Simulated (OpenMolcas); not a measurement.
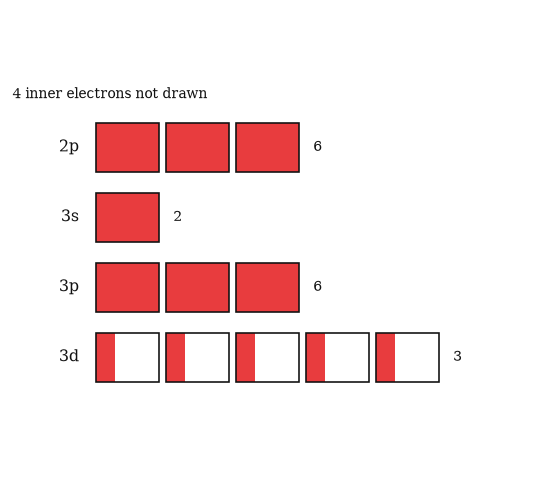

*The outer shells of the leading configuration of the lowest level: a box for each of the 2l + 1 orbitals, shaded by the share of the shell that is filled, with the electron count at the right.*

Multiconfigurational calculation for Mn⁴⁺

System: Mn⁴⁺, among 3 point charges of −2 e at 1.6 Å, trigonal planar (D3h), whose field is part of the energies.
Method: state-averaged SS-CASPT2, IPEA shift 0.25, imaginary shift 0.1 hartree, closed shells 3s 3p correlated, active space 3 electrons in the shell 3d, basis ANO-RCC-VDZP, DKH2 scalar Hamiltonian, spin-orbit coupling by RASSI with atomic mean-field integrals (OpenMolcas).

### The input
```
&GATEWAY
Coord
1

Mn 0.0 0.0 0.0
Basis=ANO-RCC-VDZP
Group=NoSym
NoMove
AngMom=0.0 0.0 0.0
AMFI
XField
3 Angstrom 0
1.600000 0.000000 0.000000 -2.000000
-0.800000 1.385641 0.000000 -2.000000
-0.800000 -1.385641 0.000000 -2.000000
&SEWARD
&RASSCF
FileOrb=start.orb
Symmetry=1
Spin=4
nActEl=3 0 0
Inactive=9
Ras2=5
CIRoot=10 10 1
SDav=10
CIMx=300
Iter=120 100
PrWF=0.3
OrbListing=Nothing
MaxOrb=0
>>> COPY $Project.JobIph JOB001
&RASSCF
FileOrb=start.orb
Symmetry=1
Spin=2
nActEl=3 0 0
Inactive=9
Ras2=5
CIRoot=40 40 1
SDav=40
CIMx=300
Iter=120 100
PrWF=0.3
OrbListing=Nothing
MaxOrb=0
>>> COPY $Project.JobIph JOB002
&RASSI
NrOfJobIphs=2 10 40
1 2 3 4 5 6 7 8 9 10
1 2 3 4 5 6 7 8 9 10 11 12 13 14 15 16 17 18 19 20 21 22 23 24 25 26 27
28 29 30 31 32 33 34 35 36 37 38 39 40
IphNames
JOB001
JOB002
EJob
SpinOrbit
DIPRint=1.0
SOCoupling=1000.0
Subsets=2
Property=9
'ANGMOM' 1 'ANGMOM' 2 'ANGMOM' 3 'MLTPL  1' 1 'MLTPL  1' 2 'MLTPL  1' 3
'AMFI' 1 'AMFI' 2 'AMFI' 3
SOProperty=3
'ANGMOM' 1 'ANGMOM' 2 'ANGMOM' 3
>>> COPY JOB001 $Project.JobIph
&CASPT2
Multistate=10 1 2 3 4 5 6 7 8 9 10
NoMult
Frozen=5
IPEA=0.25
Imaginary=0.1
MaxIter=60
WThr=0.0 0.3 0.05
PrWF=0.5
NoMix
>>> COPY JOB002 $Project.JobIph
&CASPT2
Multistate=40 1 2 3 4 5 6 7 8 9 10 11 12 13 14 15 16 17 18 19 20 21 22
23 24 25 26 27 28 29 30 31 32 33 34 35 36 37 38 39 40
NoMult
Frozen=5
IPEA=0.25
Imaginary=0.1
MaxIter=60
WThr=0.0 0.3 0.05
PrWF=0.5
NoMix
```

The file start.orb holds starting orbitals from an earlier step. A driver script formed the levels outside the program, from RASSI's spin-orbit matrix and the CASPT2 energies (for multi-state variants, the effective Hamiltonian), averaged over the components of each term or state. The log and the time are those of the CASPT2 step.

Run as:
```bash
OMP_NUM_THREADS=1 MOLCAS_MEM=1689 MOLCAS_PROJECT=a pymolcas a.inp > a.log  # once for each step of the input, in one work folder
```

### Output (extracts)
```
--- CASPT2 ---
Orbital specifications:
      -----------------------

      Symmetry species                           1
                                                 a
      Frozen orbitals                            5
      Inactive orbitals                          4
      Active orbitals                            5
      Secondary orbitals                        20
      Deleted orbitals                           0
      Number of basis functions                 34
Type of calculation                        SS-CASPT2
      Fock operator                              state-specific
      IPEA shift                                 0.25
      Real shift                                 0.00
      Imaginary shift                            0.10
      The input orbitals will be transformed to quasi-canonical
Reference energy:       -1161.5169772629
      E2 (Non-variational):      -0.2326652413
      Shift correction:          -0.0000594713
      E2 (Variational):          -0.2327247126
      Total energy:           -1161.7497019755
      Residual norm:              0.0000007107
      Reference weight:           0.96615
      Contributions to the CASPT2 correlation energy
      Active & Virtual Only:         -0.0125095478
      One Inactive Excited:          -0.1016749910
      Two Inactive Excited:          -0.1184807025
Reference energy:       -1161.5169215382
      E2 (Non-variational):      -0.2326968011
      Shift correction:          -0.0000593735
      E2 (Variational):          -0.2327561746
      Total energy:           -1161.7496777128
      Residual norm:              0.0000007184
      Reference weight:           0.96614
      Contributions to the CASPT2 correlation energy
      Active & Virtual Only:         -0.0125037419
      One Inactive Excited:          -0.1017128700
      Two Inactive Excited:          -0.1184801893
::    CASPT2 Root  1     Total energy:  -1161.74970198
::    CASPT2 Root  2     Total energy:  -1161.74967771
::    CASPT2 Root  3     Total energy:  -1161.75248557
::    CASPT2 Root  4     Total energy:  -1161.73542451
::    CASPT2 Root  5     Total energy:  -1161.73604948
::    CASPT2 Root  6     Total energy:  -1161.73365193
::    CASPT2 Root  7     Total energy:  -1161.73365191
::    CASPT2 Root  8     Total energy:  -1161.66570562
::    CASPT2 Root  9     Total energy:  -1161.62209175
::    CASPT2 Root 10     Total energy:  -1161.62209181
--- CASPT2 ---
Orbital specifications:
      -----------------------

      Symmetry species                           1
                                                 a
      Frozen orbitals                            5
      Inactive orbitals                          4
      Active orbitals                            5
      Secondary orbitals                        20
      Deleted orbitals                           0
      Number of basis functions                 34
Type of calculation                        SS-CASPT2
      Fock operator                              state-specific
      IPEA shift                                 0.25
      Real shift                                 0.00
      Imaginary shift                            0.10
      The input orbitals will be transformed to quasi-canonical
Reference energy:       -1161.4306517802
      E2 (Non-variational):      -0.2423559988
      Shift correction:          -0.0000688383
      E2 (Variational):          -0.2424248371
      Total energy:           -1161.6730766173
      Residual norm:              0.0000008119
      Reference weight:           0.96375
      Contributions to the CASPT2 correlation energy
      Active & Virtual Only:         -0.0164738762
      One Inactive Excited:          -0.1028239757
      Two Inactive Excited:          -0.1230581469
Reference energy:       -1161.4306517800
      E2 (Non-variational):      -0.2423564450
      Shift correction:          -0.0000688360
      E2 (Variational):          -0.2424252810
      Total energy:           -1161.6730770609
      Residual norm:              0.0000008120
      Reference weight:           0.96375
      Contributions to the CASPT2 correlation energy
      Active & Virtual Only:         -0.0164737284
      One Inactive Excited:          -0.1028246103
      Two Inactive Excited:          -0.1230581063
::    CASPT2 Root  1     Total energy:  -1161.67307662
::    CASPT2 Root  2     Total energy:  -1161.67307706
::    CASPT2 Root  3     Total energy:  -1161.67213059
::    CASPT2 Root  4     Total energy:  -1161.66701045
::    CASPT2 Root  5     Total energy:  -1161.66297213
::    CASPT2 Root  6     Total energy:  -1161.66297203
::    CASPT2 Root  7     Total energy:  -1161.66231600
::    CASPT2 Root  8     Total energy:  -1161.66230222
::    CASPT2 Root  9     Total energy:  -1161.65829888
::    CASPT2 Root 10     Total energy:  -1161.65808360
::    CASPT2 Root 11     Total energy:  -1161.65514812
::    CASPT2 Root 12     Total energy:  -1161.65507864
::    CASPT2 Root 13     Total energy:  -1161.64435350
::    CASPT2 Root 14     Total energy:  -1161.64440939
::    CASPT2 Root 15     Total energy:  -1161.65001425
::    CASPT2 Root 16     Total energy:  -1161.65001420
::    CASPT2 Root 17     Total energy:  -1161.63424743
::    CASPT2 Root 18     Total energy:  -1161.63416376
::    CASPT2 Root 19     Total energy:  -1161.61801043
::    CASPT2 Root 20     Total energy:  -1161.61799155
::    CASPT2 Root 21     Total energy:  -1161.61787492
::    CASPT2 Root 22     Total energy:  -1161.60928618
::    CASPT2 Root 23     Total energy:  -1161.60928588
::    CASPT2 Root 24     Total energy:  -1161.60065808
::    CASPT2 Root 25     Total energy:  -1161.57994630
::    CASPT2 Root 26     Total energy:  -1161.57974311
::    CASPT2 Root 27     Total energy:  -1161.56388933
::    CASPT2 Root 28     Total energy:  -1161.56388930
::    CASPT2 Root 29     Total energy:  -1161.54295664
::    CASPT2 Root 30     Total energy:  -1161.54282502
```

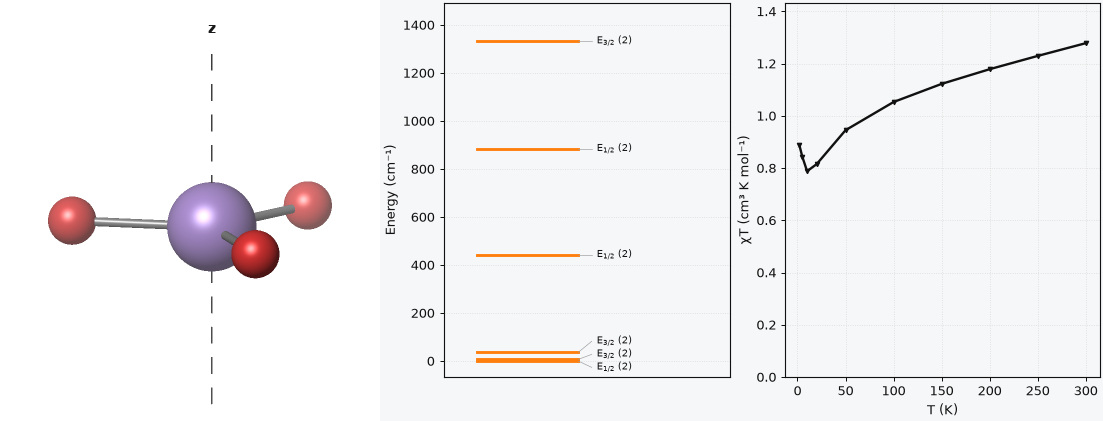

*Mn⁴⁺ (3d³) among 3 point charges of −2 e at 1.6 Å, arranged as: trigonal planar (D3h), with its levels and susceptibility. Labels give the representation in O, Td, D4 or D3 as the site allows (double group for half-integer spin) where it could be assigned and, in brackets, the degeneracy; spin-free states, where drawn, share the zero of the spin-orbit levels. Powder susceptibility by Van Vleck's formula.*

The ground level is E₁/₂, a Kramers doublet, 100 % from states of spin multiplicity 4. Its principal g values are 2.00, 3.40 and 3.40, easy-plane. The next level lies at 6.7 cm⁻¹ (E₃/₂). χT is 0.887 cm³ K mol⁻¹ at 2 K and 1.28 at 300 K, an effective moment of 3.20 μB.

### Results in brief

| quantity | value |
| --- | --- |
| outcome | converged |
| energy of the lowest spin-free term | −1161.75249 hartree |
| energy of the lowest spin-orbit level | −1161.75290 hartree |
| CASPT2 correlation energy | −0.2355 hartree |
| largest spread among components of a term | 137.2 cm⁻¹ |
| lowest reference weight | 0.959 |
| hardware | 1 CPU thread, shared host |
| wall time | 3.3 s |

### Remarks

The components of ⁴E, which symmetry makes degenerate, are split by 137 cm⁻¹ in CASPT2. This is an artefact; the levels of such states rest on averages and are uncertain by about as much. Limits: point charges lack covalency, field too small at true ligand charges.
